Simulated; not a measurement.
# Mn₂Ga₂S₅: crystal structure

Mn₂Ga₂S₅ in the trigonal space group P3̄m1, with a = 3.707 Å and c = 16.141 Å. Cell and atoms were relaxed with PBE.

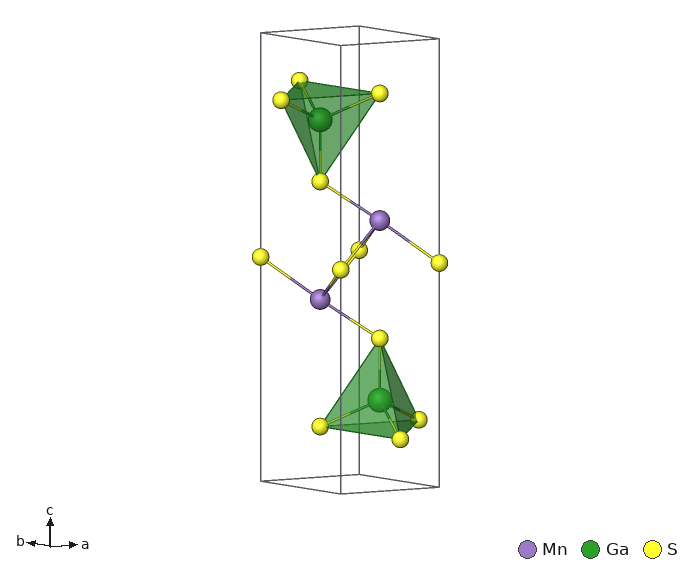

The Ga atoms sit inside the shaded polyhedra. The frame is the conventional cell. Atoms beyond the cell are drawn where they complete the neighbours of those inside.

Each Mn has six S neighbours, 2.52–2.59 Å away, at the corners of an octahedron. Around each Ga lie four S, at the corners of a distorted tetrahedron, one at 2.22 Å and three at 2.37 Å. The MnS₆ octahedra share edges and corners with one another. The GaS₄ tetrahedra share corners with one another. The bonds drawn link the atoms into layers; none run from one layer to the next.

The conventional cell holds 1 formula unit in 192.1 Å³, which makes a density of 3.54 g/cm³.

Run time: 2.8 min on 4 threads of Arm Neoverse V1, shared host (cell relaxation, PBE, spin-polarised, Mn2Ga2S5, 9 atoms, k-mesh 9×9×2, cutoff 420 eV).
